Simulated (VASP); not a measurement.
**SrHfO3: NMR shieldings**

Wanted: the shieldings and field gradients at the nuclei of SrHfO3. The cell has space group P4mm, a computed entry that need not be the common form of this compound. The start is a computed cell from the Materials Project.

Method: LDA; plane waves and PAW (Hf_sv_GW, Sr_sv, O), in the first sound run; inputs show where later runs differ, in VASP 6.6.1.

### Step 1. Set-up

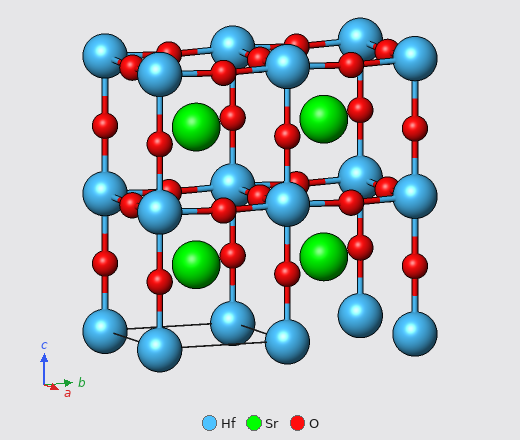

The starting structure, seen slightly off an axis (hafnium blue, strontium green, oxygen red). 1×2×2 cells are drawn. Some periodic images of atoms are drawn too.

Coordinates:

```xyz
5
Lattice="4.1381 0.0000 0.0000 0.0000 4.1381 0.0000 0.0000 0.0000 4.1467" Properties=species:S:1:pos:R:3 pbc="T T T"
Hf    0.0000    0.0000    4.1170
Sr    2.0691    2.0691    2.1348
O     0.0000    0.0000    2.0150
O     0.0000    2.0691    4.0440
O     2.0691    0.0000    4.0440
```

### Step 2. Ground state

A ground-state run shows first whether the cell has a gap, which the response steps need; its size sets how fine their mesh has to be.

INCAR reads:

```
SYSTEM = SrHfO3
PREC = Accurate
ENCUT = 520
EDIFF = 1E-07
NELM = 100
ISMEAR = 0
SIGMA = 0.01
LREAL = .FALSE.
ALGO = Normal
GGA = CA
NBANDS = 26
LASPH = .TRUE.
LORBIT = 11
LWAVE = .FALSE.
LCHARG = .FALSE.
KPAR = 2
```

POSCAR reads:

```
SrHfO3
1.0
    4.1381090000      0.0000000000      0.0000000000
    0.0000000000      4.1381090000      0.0000000000
    0.0000000000      0.0000000000      4.1467360000
Hf Sr O
1 1 3
Direct
    0.0000000000      0.0000000000      0.9928190000
    0.5000000000      0.5000000000      0.5148160000
    0.0000000000      0.0000000000      0.4859320000
    0.0000000000      0.5000000000      0.9752170000
    0.5000000000      0.0000000000      0.9752170000
```

KPOINTS reads:

```
Automatic mesh
0
Gamma
6 6 6
0 0 0
```

PAW data sets: Hf_sv_GW, Sr_sv and O (PBE family, release 64).

Started as:

```console
mpirun -np 2 vasp_std
```

What it wrote:

```text
[banner, memory and clock lines left out]
running    2 mpi-ranks, on    1 nodes
 distrk:  each k-point on    1 cores,    2 groups
 distr:  one band on    1 cores,    1 groups

 POSCAR found type information on POSCAR HfSrO
 POSCAR found :  3 types and       5 ions
|                                                                             |
|               ----> ADVICE to this user running VASP <----                  |
|                                                                             |
|     You enforced a specific xc type in the INCAR file but a different       |
|     [... a line on the potential file left out ...]
|     I HOPE YOU KNOW WHAT YOU ARE DOING!                                     |
|                                                                             |

 LDA part: xc-table for (Slater(with rela. corr.)+CA(PZ))
 , standard interpolation
 POSCAR, INCAR and KPOINTS ok, starting setup
 FFT: planning ... GRIDC
 FFT: planning ... GRID_SOFT
 FFT: planning ... GRID
 WAVECAR not read
 entering main loop
       N       E                     dE             d eps       ncg     rms          rms(c)
DAV:   1     0.280774042229E+03    0.28077E+03   -0.22472E+04  2080   0.150E+03
DAV:   2    -0.403924799451E+02   -0.32117E+03   -0.31299E+03  2756   0.344E+02
DAV:   3    -0.570039453378E+02   -0.16611E+02   -0.16562E+02  2732   0.854E+01
DAV:   4    -0.576080322454E+02   -0.60409E+00   -0.60347E+00  3362   0.947E+00
DAV:   5    -0.576135921636E+02   -0.55599E-02   -0.55597E-02  2708   0.865E-01    0.878E+01
DAV:   6    -0.503282256805E+02    0.72854E+01   -0.38996E+01  2328   0.328E+01    0.744E+01
DAV:   7    -0.499813784786E+02    0.34685E+00   -0.29817E+00  2768   0.109E+01    0.572E+01
DAV:   8    -0.502570241758E+02   -0.27565E+00   -0.12881E+00  2536   0.839E+00    0.623E+01
DAV:   9    -0.499078329849E+02    0.34919E+00   -0.92630E-01  2386   0.695E+00    0.205E+01
DAV:  10    -0.499087883264E+02   -0.95534E-03   -0.28423E-02  3090   0.951E-01    0.862E+00
DAV:  11    -0.499086263444E+02    0.16198E-03   -0.80233E-04  2832   0.176E-01    0.485E+00
DAV:  12    -0.499085407990E+02    0.85545E-04   -0.21578E-04  3180   0.955E-02    0.178E+00
DAV:  13    -0.499085218063E+02    0.18993E-04   -0.10188E-04  3332   0.586E-02    0.671E-01
DAV:  14    -0.499085222913E+02   -0.48504E-06   -0.75610E-06  2916   0.158E-02    0.325E-01
DAV:  15    -0.499085219810E+02    0.31029E-06   -0.14309E-06  3152   0.729E-03    0.106E-01
DAV:  16    -0.499085219199E+02    0.61174E-07   -0.39035E-07  2796   0.403E-03
   1 F= -.49908522E+02 E0= -.49908522E+02  d E =-.383521E-89
```

Elapsed: 13 s, on 2 MPI ranks of Intel Xeon 6975P-C (Granite Rapids), shared host; peak memory 0.41 GiB; 26 s of CPU time.

The logs omit lines about the potential files and the build; timing stands in the text.

From OUTCAR (step 2):

```text
ion  position               nearest neighbor table
   1  0.000  0.000  0.993-   3 2.04   4 2.07   5 2.07   4 2.07   5 2.07   3 2.10   2 3.53   2 3.53
                             2 3.53   2 3.53   2 3.64   2 3.64   2 3.64   2 3.64
   2  0.500  0.500  0.515-   4 2.82   5 2.82   5 2.82   4 2.82   3 2.93   3 2.93   3 2.93   3 2.93
                             4 3.05   5 3.05   4 3.05   5 3.05   1 3.53   1 3.53   1 3.53   1 3.53
   3  0.000  0.000  0.486-   1 2.04   1 2.10   2 2.93   2 2.93   2 2.93   2 2.93
   4  0.000  0.500  0.975-   1 2.07   1 2.07   2 2.82   2 2.82   2 3.05   2 3.05
   5  0.500  0.000  0.975-   1 2.07   1 2.07   2 2.82   2 2.82   2 3.05   2 3.05

  LATTYP: Found a simple tetragonal cell.
 ALAT       =     4.1381090000
 C/A-ratio  =     1.0020847687

 Subroutine GETGRP returns: Found  8 space group operations
 (whereof  8 operations were pure point group operations)

The static configuration has the point symmetry C_4v.

 Found     40 irreducible k-points:

   k-points           NKPTS =     40   k-points in BZ     NKDIM =     40   number of bands    NBANDS=     26

   dimension x,y,z NGX =    32 NGY =   32 NGZ =   32
   dimension x,y,z NGXF=    64 NGYF=   64 NGZF=   64

   ENCUT  =  520.0 eV  38.22 Ry    6.18 a.u.   7.69  7.69  7.71*2*pi/ulx,y,z

   NELECT =      40.0000    total number of electrons

 k-points in reciprocal lattice and weights: Automatic mesh
   0.00000000  0.00000000  0.00000000       0.005
   0.16666667  0.00000000  0.00000000       0.019
   0.33333333  0.00000000  0.00000000       0.019
   0.50000000  0.00000000  0.00000000       0.009
   0.16666667  0.16666667  0.00000000       0.019
   0.33333333  0.16666667  0.00000000       0.037
   0.50000000  0.16666667  0.00000000       0.019
   0.33333333  0.33333333  0.00000000       0.019
   0.50000000  0.33333333  0.00000000       0.019
[...]
0.50000000  0.33333333  0.50000000       0.019
   0.50000000  0.50000000  0.50000000       0.005

 average (electrostatic) potential at core
       1 -85.8399       2 -35.6330       3 -69.6431       4 -69.6652       5 -69.6652

 E-fermi :   3.2904

 k-point     1 :       0.0000    0.0000    0.0000
  band No.  band energies     occupation
    ...
     16       2.1664      2.00000
     17       2.1664      2.00000
     18       2.8587      2.00000
     19       2.8587      2.00000
     20       2.8826      2.00000
     21       6.7267      0.00000
     22       6.8063      0.00000
     23       6.8063      0.00000
     24       7.4815      0.00000
     25       8.0774      0.00000
    ...

 k-point     2 :       0.1667    0.0000    0.0000
  band No.  band energies     occupation
    ...
     16       1.9013      2.00000
     17       1.9926      2.00000
     18       2.1215      2.00000
     19       2.7738      2.00000
     20       2.8082      2.00000
     21       6.9004      0.00000
     22       7.3823      0.00000
     23       7.3832      0.00000
     24       8.0501      0.00000
     25       8.4641      0.00000
    ...

 k-point     3 :       0.3333    0.0000    0.0000
  band No.  band energies     occupation
    ...
     16       1.4171      2.00000
     17       1.4277      2.00000
     18       1.6868      2.00000
     19       2.6840      2.00000
     20       2.7172      2.00000
     21       7.1658      0.00000
     22       8.5548      0.00000
     23       8.6841      0.00000
     24       9.0886      0.00000
     25       9.2588      0.00000
    ...

  Total       -3.4731808     -3.4731808     -3.4313483      0.0000000      0.0000000      0.0000000
  in kB      -78.3660103    -78.3660103    -77.4221362      0.0000000      0.0000000      0.0000000
  external PRESSURE =     -78.0513856 kB  Pullay stress =       0.0000000 kB

  energy-cutoff  :      520.00
  volume of cell :       71.01
      direct lattice vectors                 reciprocal lattice vectors
     4.138109000  0.000000000  0.000000000     0.241656273  0.000000000  0.000000000
     0.000000000  4.138109000  0.000000000     0.000000000  0.241656273  0.000000000
     0.000000000  0.000000000  4.146736000     0.000000000  0.000000000  0.241153524

 POSITION                                       TOTAL-FORCE (eV/Angst)
 -----------------------------------------------------------------------------------
      0.00000      0.00000      4.11696         0.000000      0.000000     -0.005891
      2.06905      2.06905      2.13481         0.000000     -0.000000      0.082068
      0.00000      0.00000      2.01503         0.000000      0.000000      0.006444
      0.00000      2.06905      4.04397         0.000000      0.000000     -0.041310
      2.06905      0.00000      4.04397         0.000000      0.000000     -0.041310
 -----------------------------------------------------------------------------------
    total drift:                                0.000000      0.000000     -0.000226

  FREE ENERGIE OF THE ION-ELECTRON SYSTEM (eV)
  ---------------------------------------------------
  free  energy   TOTEN  =       -49.9085219199 eV

  energy  without entropy=      -49.9085219199  energy(sigma->0) =      -49.90852192

 total charge
# of ion       s       p       d       f       tot
--------------------------------------------------
    1        4.364   6.046   1.282   0.155  11.847
    2        1.991   5.707   0.164   0.000   7.862
    3        1.545   3.468   0.000   0.000   5.013
    4        1.545   3.471   0.000   0.000   5.016
    5        1.545   3.471   0.000   0.000   5.016
--------------------------------------------------
tot         10.990  22.164   1.446   0.155  34.754

[... 3 further parts left out ...]
```

The gap is read on the k-mesh alone, so it is an upper bound where the band edges lie off the mesh. The PAW data sets were made with PBE, though LDA sets exist; this is a small mismatch.

This step gave:

* free energy (TOTEN): -49.91 eV
* Fermi energy: 3.290 eV
* pressure: -7.805 GPa
* gap on the k-mesh: 3.576 eV
* least direct gap on the k-mesh: 3.844 eV

The cell has a gap of 3.58 eV on this mesh and a pressure of -7.8 GPa, which holds the misfit of the given cell and coordinates with this functional, and any error of cutoff, mesh and data sets. Spin-orbit coupling is left out, which can shift or reorder these edges. Forces of up to 0.082 eV/Å remain in these settings, with PBE data sets under LDA.

(Part 1 of 6 ends here.)

[Lines on the potential files, build, host, timing and source positions are cut from VASP's logs without a mark.]

[Logs are printed without paths, hosts, clocks, repeated set-up lines and the standing remarks that a program may print on its own settings, such as how far it seeks lower states.]

[Hosts, paths, dates, database ids (printed as entryN), source tags and the programs' standing remarks are cut or masked in the printed files.]
